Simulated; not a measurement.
Geometry relaxation, with input and output: GaAs (part 1 of 2)

- system: GaAs (P6₃mc, 4 atoms in the cell)
- method: DFT LDA, scalar-relativistic, plane waves, PAW, no spin polarisation

The structure derives from a Materials Project entry. Figures and captions count atoms from 1; the log counts them from 0 in places.

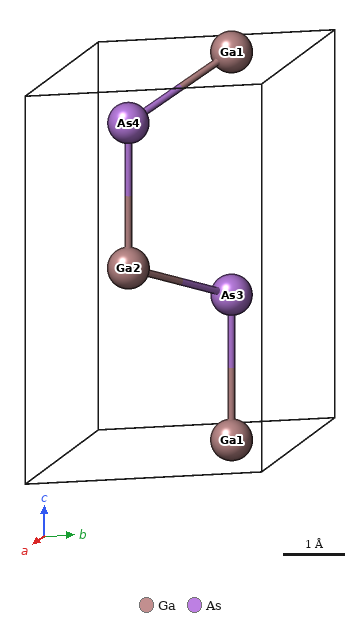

*The starting structure (ball-and-stick view of the cell of the calculation, seen slightly off an axis; atoms are numbered from 1 in the order of the input).*

Near neighbours in the crystal (not all of them lie inside the picture): Ga has 4 As at 2.45 to 2.46 Å; As has 4 Ga at 2.45 to 2.46 Å.

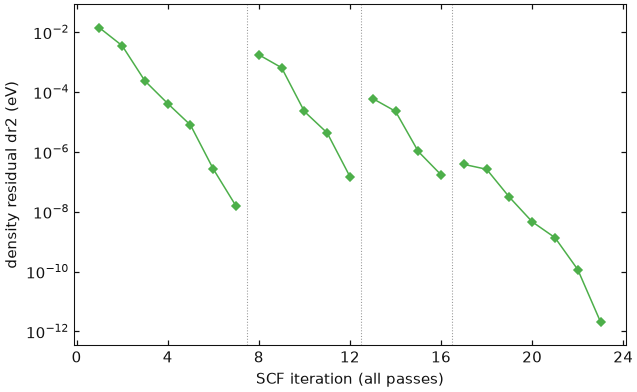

*Convergence of the self-consistent field: density residual dr2 against the SCF iteration. The dotted lines part the SCF passes of the relaxation: geometry steps, rejected trials and re-solves on a re-selected basis.*

The passes take 7, 5, 4 and 7 iterations.

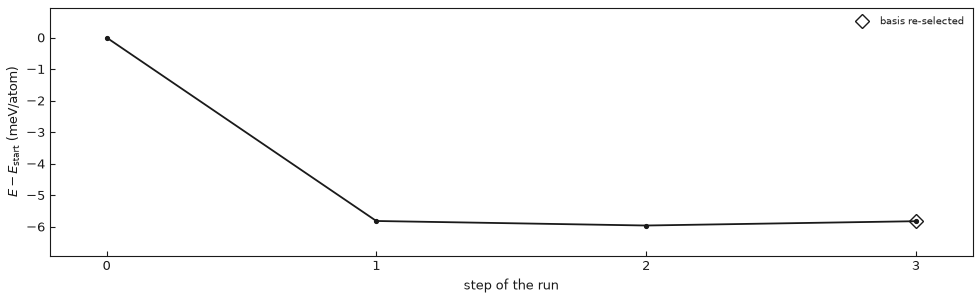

*Progress of the relaxation, step by step (the first geometry is step 0 here and step 1 in the log).*

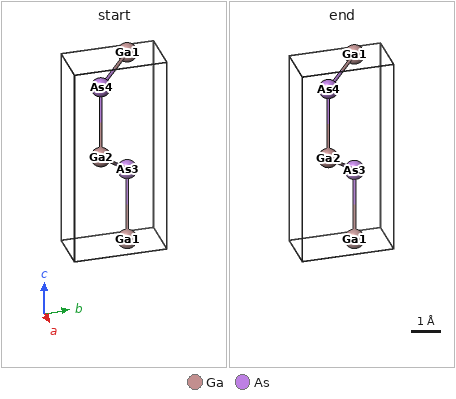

*Before (left) and after (right) the relaxation, at one scale (ball-and-stick view of the cell of the calculation, seen at an oblique angle).*

No atom moves by more than 0.005 Å relative to the cell. Cell: a = b 3.994 → 3.947 Å (−1.2 %), c 6.586 → 6.512 Å (−1.1 %). Volume −3.4 %. Among the contacts that change: Ga1–As3 2.463 → 2.434 Å, Ga1–As4 2.450 → 2.423 Å. The space group stays P6_3mc (No. 186). After 2 geometry steps the energy has fallen by 6.0 meV per atom. The largest force component goes from 0.0025 to 0.0013 eV/Å. Pressure: −2.35 GPa at the start and 0.02 GPa at the end. A last SCF at the same geometry on a re-selected plane-wave basis shifts the energy by +0.1 meV per atom. (Atoms are counted from 1 in the order of the input.)

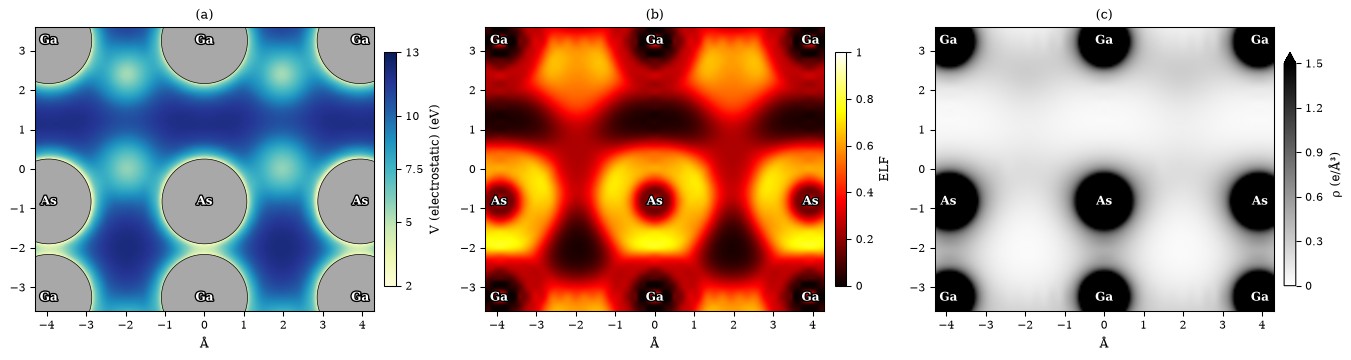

*(a) electrostatic potential (local pseudopotential plus Hartree) felt by an electron; (b) ELF; (c) valence pseudo-density on the (010) plane of the conventional cell. Grey discs, where drawn, cover atomic cores.*

Away from the nuclei the density in this plane falls to 0.03 e/Å³ at its lowest. Outside the cores the potential energy rises away from the atoms and is highest about 2.3 Å from the nearest atoms; outside the discs it spans about 10 eV, and its zero is arbitrary. Core electrons are frozen (PAW), so the fields are smoothed inside the atomic spheres.

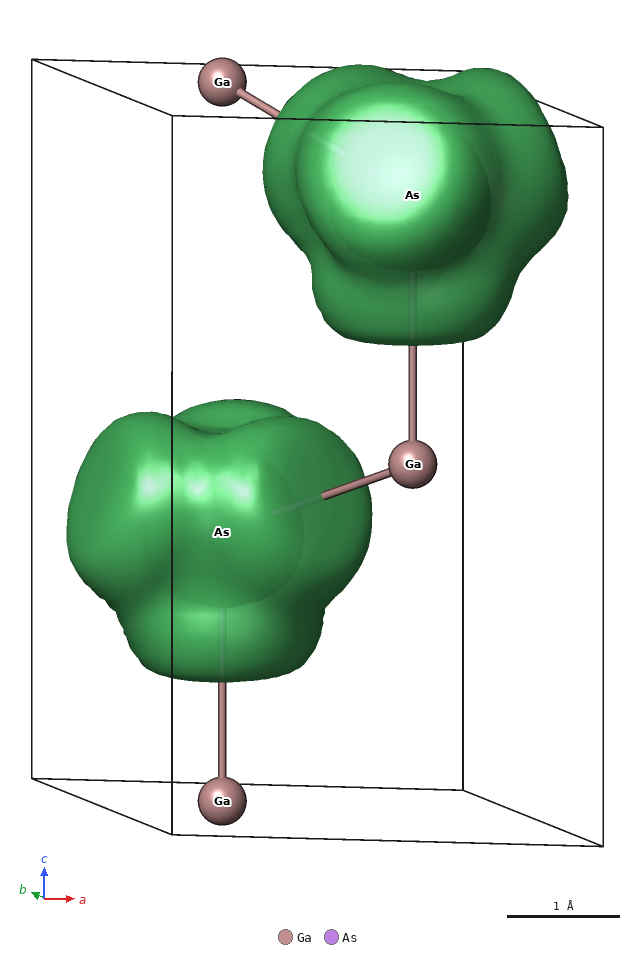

*Isosurface of the ELF at 0.6 (green), seen slightly off an axis. Only the valence region is drawn (cores and ρ < 0.01 e/Å³ removed). Sticks mark near contacts. The outline is the cell set on symmetry axes.*

Values along the shortest contacts: Ga–As (2.42 Å): the ELF peaks at about 0.75 between the atoms, which marks a shared electron pair.

The input and output of the run follow.

### Input file
```yaml
crystal:
  lattice:
    - [3.9935904432, 0.0, 0.0]
    - [-1.9967952216, 3.4585507761, 0.0]
    - [0.0, 0.0, 6.58610919]
  atoms:
    - { symbol: Ga, position: [0.33333333, 0.66666667, 0.9999841] }
    - { symbol: Ga, position: [0.66666667, 0.33333333, 0.4999841] }
    - { symbol: As, position: [0.33333333, 0.66666667, 0.3740159] }
    - { symbol: As, position: [0.66666667, 0.33333333, 0.8740159] }
basis:
  ecutwfc: 420
kpoints:
  mp_grid: { grid: [12, 12, 6] }
hamiltonian:
  xc: lda
scf:
  occupations: { method: gaussian, width: 0.01 }
output:
  forces: true
  stress: true
  eigenvalues: true
  write_density: true
  write_potential: true
  elf: true
  volumetric_format: npy
relax:
  adjacent_minimum: "off"
  f_tol: 0.005
  max_steps: 80
  cell: { stress_tol: 0.05 }
```

Launch command:
```bash
dft run input.yaml --threads 1 --pin off --max-ram 3072MiB --backend cpu --events-out ev --progress --plain --runs-dir out
```

### Log
```
Engine: dft, aarch64-unknown-linux-gnu
Pseudopotentials: kind: paw
Pseudopotential: Ga, paw, valence charge 13, recommended cutoff 420 eV (normal), Ga.paw
Pseudopotential: As, paw, valence charge 15, recommended cutoff 420 eV (normal), As.paw
Functional definition: SPW92
  exchange = slater_x
  correlation = pw_c
Crystal: 4 atoms, lattice volume = 90.968 Å³
Basis set: ecut = 420 eV, 1763 PW (Γ)
Bands: 34, of which v1, the nominal top of the filled ones, is band 28 counted from 1 (27 counted from 0)
Symmetry: 12 space group operations
Space group: P63mc (ITA 186), of the structure as read, at distance tolerance 4.5e-5 Å
k-points: 76 of 864 (time reversal used)
Non-local potential: Ga, projectors of the file, l = 0: 2, l = 1: 2, l = 2: 3, l = 3: 1
Non-local potential: As, projectors of the file, l = 0: 2, l = 1: 2, l = 2: 3, l = 3: 1
PAW form: soft (Blöchl's): semilocal exchange-correlation on the pseudo side does not see the compensation charge
PAW frozen core: Ga, regenerated for the run's functional, and the local potential with it (the file was generated under x = pbe(κ = 0.804, μ = 0.2195149727645171), c = pbe(β = 0.06672455060314922))
PAW frozen core: As, regenerated for the run's functional, and the local potential with it (the file was generated under x = pbe(κ = 0.804, μ = 0.2195149727645171), c = pbe(β = 0.06672455060314922))
PAW one-centre angular grid: Ga, 590 points (default); XC on 64 Gauss nodes
PAW one-centre angular grid: As, 590 points (default); XC on 64 Gauss nodes
Initial density: superposition of atomic densities (neutral atoms: chi_scale 0, normalization atom), corrected by the library's trained network
Initial wavefunctions: pseudopotential atomic-orbital guess
Functional: x = slater, c = lda
SCF iter   1: F=—  HF=-16962.532885 eV  |F-HF|=—  |Δ(HF+E_count)|=         —  Δρ=4.93e-3  dr2=1.41e-2  ethr=1.77e-3  ⟨swp⟩=6.1  Hψ=9523  notcnv=0
preconditioner: auto → Resta (q_TF=auto, 2.516 Å⁻¹)  ε∞=3.6  [insulator: Δε(μ)=0.216 eV  Ē_g=14.606 eV  σ=0.010 eV  W_gap=1.00  n_scr=22 (ndim 8)  ℏωp=23.4 eV  f_vac=0.083  D(μ)=0.00/eV (n_scr^D=0)  ε∞_Penn≈3.6]
SCF iter   2: F=—  HF=-16962.526996 eV  |F-HF|=—  |Δ(HF+E_count)|=   5.89e-3  Δρ=2.75e-3  dr2=3.54e-3  ethr=2.52e-5  ⟨swp⟩=2.9  Hψ=5582  notcnv=0  defer=109
SCF iter   3: F=—  HF=-16962.526517 eV  |F-HF|=—  |Δ(HF+E_count)|=   4.79e-4  Δρ=5.37e-4  dr2=2.35e-4  ethr=6.31e-6  ⟨swp⟩=2.0  Hψ=4190  notcnv=0  defer=109
SCF iter   4: F=—  HF=-16962.526465 eV  |F-HF|=—  |Δ(HF+E_count)|=   5.22e-5  Δρ=2.22e-4  dr2=4.13e-5  ethr=4.20e-7  ⟨swp⟩=2.2  Hψ=4350  notcnv=0  defer=109
SCF iter   5: F=—  HF=-16962.526447 eV  |F-HF|=—  |Δ(HF+E_count)|=   1.76e-5  Δρ=8.99e-5  dr2=7.88e-6  ethr=7.38e-8  ⟨swp⟩=2.0  Hψ=3732  notcnv=0  defer=109
SCF iter   6: F=—  HF=-16962.526448 eV  |F-HF|=—  |Δ(HF+E_count)|=   1.12e-6  Δρ=1.46e-5  dr2=2.68e-7  ethr=1.41e-8  ⟨swp⟩=3.0  Hψ=3861  notcnv=0  defer=109
SCF iter   7: F=-16962.526448 eV  HF=-16962.526448 eV  |F-HF|=2.43e-8  |Δ(HF+E_count)|=   5.42e-8  Δρ=4.58e-6  dr2=1.54e-8  ethr=1.79e-10  ⟨swp⟩=11.7  Hψ=18741  notcnv=0
SCF 1 converged in 7 iterations: F = -16962.526448 eV  dr2 = 1.54e-8
  greatest PAW one-centre occupation: 0.999 electrons in one spin orbital (limit 2), on the As atom at site 3 (counted from 0), in its partial waves of l = 2
relax step   1: F+E_penalty+E_count = -16962.52644813 eV  Δ(F+E_penalty+E_count) = +0.000e0 eV  max|allowed force component| = 2.514e-3 eV/Å  Δτ_max = 0.0000 Å  P = -2.351 GPa  Ω = 90.968 Å³  (7 SCF iters, dr2 threshold 1.00e-7 eV, accepted)
Crystal: 4 atoms, lattice volume = 88.328 Å³
Basis set: ecut = 420 eV, 1761 PW (Γ)
Initial density: handed on by an earlier stage of this run
Initial wavefunctions: those handed on with the density
iter 1 solved again at ethr=3.12e-6 eV; its pass at ethr=3.10e-3 eV (dr2=1.75e-3 eV) is discarded
SCF iter   1: F=—  HF=-16962.550276 eV  |F-HF|=—  |Δ(HF+E_count)|=         —  Δρ=1.23e-3  dr2=1.76e-3  ethr=3.12e-6  ⟨swp⟩=2.4  Hψ=12412  notcnv=0
preconditioner: auto → Resta (q_TF=auto, 2.529 Å⁻¹)  ε∞=3.6  [insulator: Δε(μ)=0.462 eV  Ē_g=14.737 eV  σ=0.010 eV  W_gap=1.00  n_scr=22 (ndim 8)  ℏωp=23.7 eV  f_vac=0.064  D(μ)=0.00/eV (n_scr^D=0)  ε∞_Penn≈3.6]
SCF iter   2: F=—  HF=-16962.549890 eV  |F-HF|=—  |Δ(HF+E_count)|=   3.87e-4  Δρ=7.40e-4  dr2=6.50e-4  ethr=3.12e-6  ⟨swp⟩=1.0  Hψ=2584  notcnv=0
SCF iter   3: F=—  HF=-16962.549736 eV  |F-HF|=—  |Δ(HF+E_count)|=   1.54e-4  Δρ=1.28e-4  dr2=2.24e-5  ethr=1.16e-6  ⟨swp⟩=2.7  Hψ=4619  notcnv=0
SCF iter   4: F=—  HF=-16962.549718 eV  |F-HF|=—  |Δ(HF+E_count)|=   1.77e-5  Δρ=6.89e-5  dr2=4.31e-6  ethr=4.00e-8  ⟨swp⟩=2.0  Hψ=4712  notcnv=0
SCF iter   5: F=-16962.549720 eV  HF=-16962.549720 eV  |F-HF|=3.12e-8  |Δ(HF+E_count)|=   1.70e-6  Δρ=1.16e-5  dr2=1.49e-7  ethr=7.14e-10  ⟨swp⟩=5.9  Hψ=17078  notcnv=0
SCF 2 converged in 5 iterations: F = -16962.549720 eV  dr2 = 1.49e-7
relax step   2: F+E_penalty+E_count = -16962.54972010 eV  Δ(F+E_penalty+E_count) = -2.327e-2 eV  max|allowed force component| = 8.275e-4 eV/Å  Δτ_max = 0.0003 Å  P = -0.360 GPa  Ω = 88.328 Å³  energy of the carried Pulay correction = +4.821e-4 eV  (5 SCF iters, dr2 threshold 4.00e-7 eV, accepted)
Crystal: 4 atoms, lattice volume = 87.867 Å³
iter 1 solved again at ethr=1.14e-7 eV; its pass at ethr=3.10e-3 eV (dr2=6.36e-5 eV) is discarded
```

Time and hardware: the LDA cell relaxation behind this (4 atoms in its input) took 98 s of wall time on one thread of Arm Neoverse V1, with a peak memory of 0.45 GiB. The host was shared with other jobs. The program was a development build.
